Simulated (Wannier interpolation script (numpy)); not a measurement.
# Ag under strain: spin Hall conductivity

Ag in the cubic space group Im3̄m, a = 3.311 Å. Bands with spin–orbit coupling from PBE in Quantum ESPRESSO were turned into Wannier functions on 6 × 6 × 6 k-points and interpolated to 132 × 132 × 132 for the sum, with Fermi occupations at 300 K. Here σ^z_xy means spin along z carried along x by a field along y, in units of (ħ/e) S/cm; papers that use ħ/2e print twice the number. The other runs scale all edges of this cell.

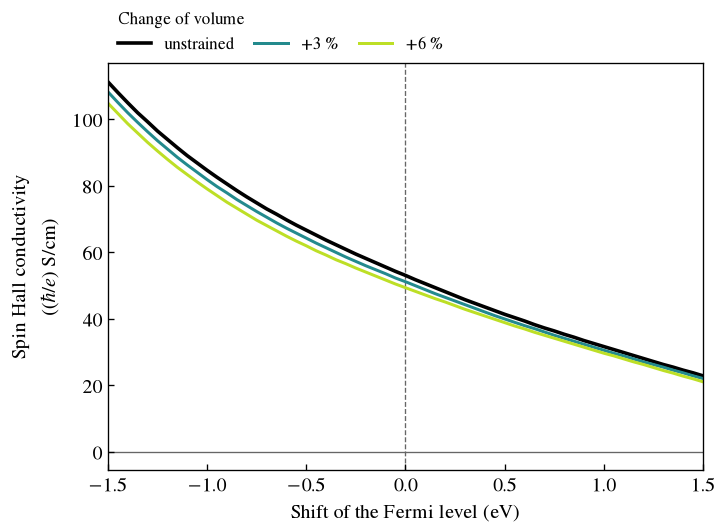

```
change of volume  cell volume (Å³)  spin Hall conductivity σ^z_xy at the Fermi level ((ħ/e) S/cm)
      unstrained             18.15                                                             53
            +3 %             18.70                                                             51
            +6 %             19.24                                                             49
```

At the Fermi level the spin Hall conductivity σ^z_xy stays within 49 to 53 (ħ/e) S/cm over the series. Each curve has its own Fermi level as zero. Only the intrinsic part is computed, which comes from the bands of the perfect crystal; scattering at impurities adds to it in experiment. This is not the usual form of Ag, which has the space group Fm3̄m.

Wall times in the study that this comes from, which may hold more runs than are used here (PBE, spin-orbit, Ag, 1 atom, cutoff 952.4 eV), on shared hosts:

| program | run | k-mesh | hardware | runs | wall time |
| --- | --- | --- | --- | --- | --- |
| Quantum ESPRESSO's pw.x | SCF | 9×9×9 | 4 MPI ranks of Arm Neoverse V1 | 3 | 12 s each |
| Quantum ESPRESSO's pw.x | states at fixed density | 6×6×6 | 4 MPI ranks of Arm Neoverse V1 | 3 | 67 to 68 s each |
| Wannier interpolation script | sums over meshes up to 132×132×132 | 6×6×6 | 4 threads of Arm Neoverse V1 | 3 | 29 to 31 s each |

Each time is that of one step. Some steps read the files of earlier runs, which need not all be listed here.
